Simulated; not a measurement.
# C2H8O2Si: Born-Oppenheimer dynamics

Aim: follow C2H8O2Si for 30 steps with a Langevin thermostat (700 K) and see how far bonds stretch and how energy moves between motion and potential.

Method: r2SCAN/def2-SVP with D4 dispersion; program: unnamed code, Gaussian basis.

**1. The geometry**

An earlier PBE0-D4 in a triple-zeta def2 set relaxation fixed the geometry.

SMILES `COC(O)[SiH3]`, 13 atoms, charge 0, spin multiplicity 1.

Atoms are counted from 1 here; the program's logs count them from 0.

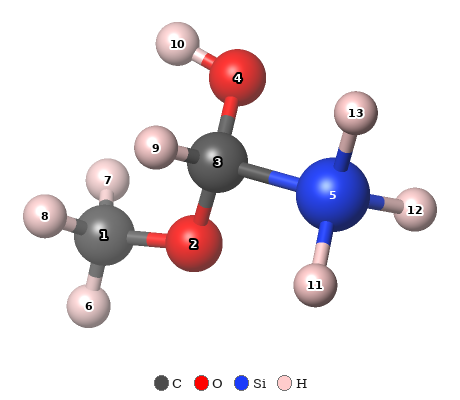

The structure; carbon dark grey, oxygen red, silicon blue, hydrogen pink; atoms are numbered from 1 in the order of the file.

**2. The run**

in.yaml

```yaml
crystal:
  periodic: [false, false, false]
  atoms:
    - {symbol: C, position_ang: [-1.893298, 0.623939, -0.185524]}
    - {symbol: O, position_ang: [-0.836143, -0.275876, -0.406939]}
    - {symbol: C, position_ang: [0.359588, 0.081535, 0.225110]}
    - {symbol: O, position_ang: [0.946557, 1.244637, -0.309190]}
    - {symbol: Si, position_ang: [1.582524, -1.356726, -0.038781]}
    - {symbol: H, position_ang: [-2.798163, 0.170498, -0.589164]}
    - {symbol: H, position_ang: [-1.726737, 1.580469, -0.694241]}
    - {symbol: H, position_ang: [-2.036972, 0.807618, 0.889156]}
    - {symbol: H, position_ang: [0.160629, 0.233369, 1.301615]}
    - {symbol: H, position_ang: [0.572272, 2.021680, 0.114121]}
    - {symbol: H, position_ang: [0.982131, -2.610601, 0.484317]}
    - {symbol: H, position_ang: [1.876713, -1.493828, -1.485751]}
    - {symbol: H, position_ang: [2.831299, -1.061514, 0.709971]}
basis:
  gaussian: {orbitals: def2-SVP}
hamiltonian: {xc: {name: r2SCAN}, dispersion: d4}
md: {timestep: 0.5 fs, n_steps: 30, ensemble: nvt_langevin, temperature: 700, initial_velocities: maxwell_boltzmann, friction: 0.01, seed: 549}
```

Launch:

```sh
> dft run in.yaml --threads 4 --pin off --events-out ev --progress --plain --max-ram 10444MiB
```

What it wrote, shortened:

```text
Functional definition: r2SCAN
  name "r2SCAN"
  cite "Furness, Kaplan, Ning, Perdew & Sun, J. Phys. Chem. Lett. 11, 8208 (2020) doi:10.1021/acs.jpclett.0c02405"
  cite "Furness, Kaplan, Ning, Perdew & Sun, J. Phys. Chem. Lett. 11, 9248 (2020) doi:10.1021/acs.jpclett.0c03077"
  parent r2scan
[...]
1262 factors; their error is unknown
[...]
mean field -14163.73196647 eV, -520.5075492455 hartree, gradient 5.0e-6 eV, S^2 0.000000; 0 other end points of the search recorded, 0 dependent functions left out
[...]
reference -14163.73197746 eV, -520.5075496494 hartree; 25, 25 occupied and 89, 89 virtual orbitals, 1262 factors
md step     0: t =     0.00 fs  T =   646.2 K  F+E_penalty+E_count = -14163.79440823 eV  E_kin = 1.085784 eV  (28 SCF iters)
[...]
md step     7: t =     3.50 fs  T =   439.9 K  F+E_penalty+E_count = -14163.39175829 eV  E_kin = 0.739282 eV  (30 SCF iters)
[...]
md step    14: t =     7.00 fs  T =   399.8 K  F+E_penalty+E_count = -14163.33679124 eV  E_kin = 0.671865 eV  (30 SCF iters)
[...]
md step    21: t =    10.50 fs  T =   351.8 K  F+E_penalty+E_count = -14163.31131874 eV  E_kin = 0.591221 eV  (31 SCF iters)
[...]
md step    28: t =    14.00 fs  T =   401.3 K  F+E_penalty+E_count = -14163.49121245 eV  E_kin = 0.674350 eV  (31 SCF iters)
[...]
md step    29: t =    14.50 fs  T =   419.6 K  F+E_penalty+E_count = -14163.52239367 eV  E_kin = 0.705004 eV  (31 SCF iters)
[...]
md step    30: t =    15.00 fs  T =   439.1 K  F+E_penalty+E_count = -14163.53701078 eV  E_kin = 0.737842 eV  (29 SCF iters)
Total energy: -14163.53702176 eV, -520.5003851594 hartree
Atom 0 at    -1.866732     0.665664    -0.332794 Å, force     0.612172     0.324468    -0.189183 eV/Å
Atom 1 at    -0.831702    -0.321641    -0.450847 Å, force    -0.326707     1.225314     0.492591 eV/Å
Atom 2 at     0.326730     0.064606     0.272668 Å, force    -0.054525     0.289548    -0.948787 eV/Å
Atom 3 at     0.935665     1.245360    -0.213792 Å, force     0.879201    -1.490503    -0.521302 eV/Å
Atom 4 at     1.558737    -1.324764    -0.051888 Å, force     0.332733    -0.682182     0.588607 eV/Å
Atom 5 at    -2.800657     0.101307    -0.428270 Å, force    -0.292286     0.346111    -0.120570 eV/Å
Atom 6 at    -1.774442     1.499349    -1.097316 Å, force    -0.166574    -0.889925     0.293794 eV/Å
Atom 7 at    -1.827463     1.202983     0.656025 Å, force    -0.097285    -0.569971    -0.239232 eV/Å
Atom 8 at     0.051589     0.204091     1.344327 Å, force     0.050792    -0.158350     0.021909 eV/Å
Atom 9 at     0.419514     1.989189     0.019919 Å, force    -1.003909     1.442550     0.579165 eV/Å
Atom 10 at     0.816414    -2.609358     0.147589 Å, force     0.119691     0.019550    -0.101825 eV/Å
Atom 11 at     2.351749    -1.345838    -1.315410 Å, force    -0.385653     0.235008    -0.156583 eV/Å
Atom 12 at     2.559200    -1.180964     1.022982 Å, force     0.332351    -0.091619     0.301417 eV/Å
Dipole moment:    -0.369399     0.374378     0.207474 e Å
```

Run time: 59 s. Hardware: 4 threads of Arm Neoverse V2, shared host.

**3. The trajectory**

Every 2 steps, with energies from the start:

```csv
time (fs),T (K),potential (meV),Si5–H12 (Å)
0.0,646,0.0,1.483
1.0,624,58.9,1.440
2.0,535,214.4,1.410
3.0,468,358.0,1.397
4.0,440,424.0,1.405
5.0,446,441.8,1.428
6.0,428,453.1,1.463
7.0,400,457.6,1.502
8.0,355,447.9,1.541
9.0,367,451.2,1.568
10.0,368,473.5,1.582
11.0,349,487.5,1.584
12.0,327,467.9,1.576
13.0,372,395.8,1.555
14.0,401,303.2,1.526
15.0,439,257.4,1.492
```

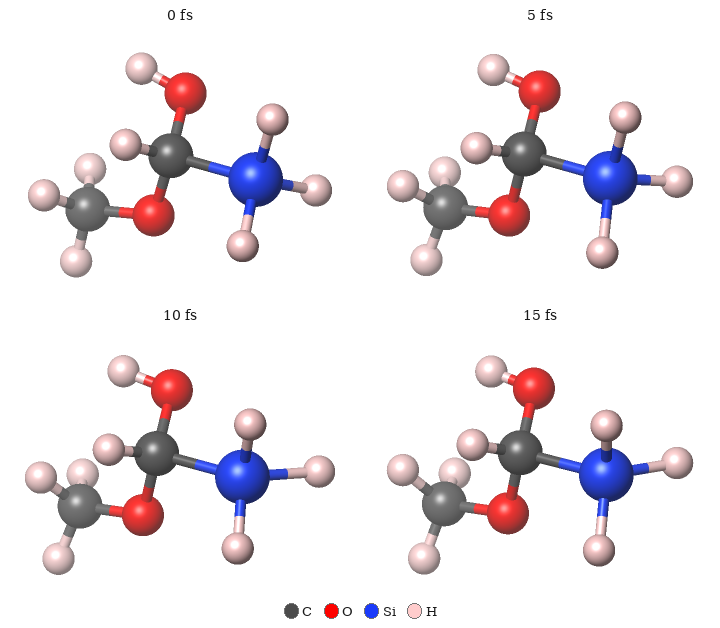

Four frames; sticks are those of the first frame.

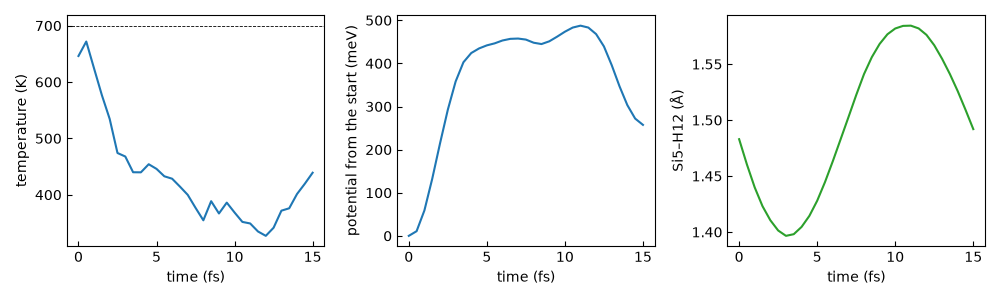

Temperature (the set value dashed), potential energy and the bond that swings most.

Positions (Å) and forces (eV/Å) at 15.0 fs:

```xyz
13

C    -1.867    0.666   -0.333    0.612    0.324   -0.189
O    -0.832   -0.322   -0.451   -0.327    1.225    0.493
C     0.327    0.065    0.273   -0.055    0.290   -0.949
O     0.936    1.245   -0.214    0.879   -1.491   -0.521
Si    1.559   -1.325   -0.052    0.333   -0.682    0.589
H    -2.801    0.101   -0.428   -0.292    0.346   -0.121
H    -1.774    1.499   -1.097   -0.167   -0.890    0.294
H    -1.827    1.203    0.656   -0.097   -0.570   -0.239
H     0.052    0.204    1.344    0.051   -0.158    0.022
H     0.420    1.989    0.020   -1.004    1.443    0.579
H     0.816   -2.609    0.148    0.120    0.020   -0.102
H     2.352   -1.346   -1.315   -0.386    0.235   -0.157
H     2.559   -1.181    1.023    0.332   -0.092    0.301
```

**4. Summary of results**

```
                         quantity                          value
                           length             30 steps of 0.5 fs
temperature, first and last frame                     646, 439 K
         temperature, second half  mean 372 K, from 327 to 439 K
           swing of the potential                        488 meV
                 range of Si5–H12               1.397 to 1.584 Å
```

In words: From 646 K at the start the temperature swings between 327 and 672 K: with 13 atoms it has no steady value yet; energy flows between kinetic and potential parts, and any thermostat adds or takes heat. Si5–H12 swings most, by 0.19 Å; no bond breaks. A run of 15 fs gives no averages.
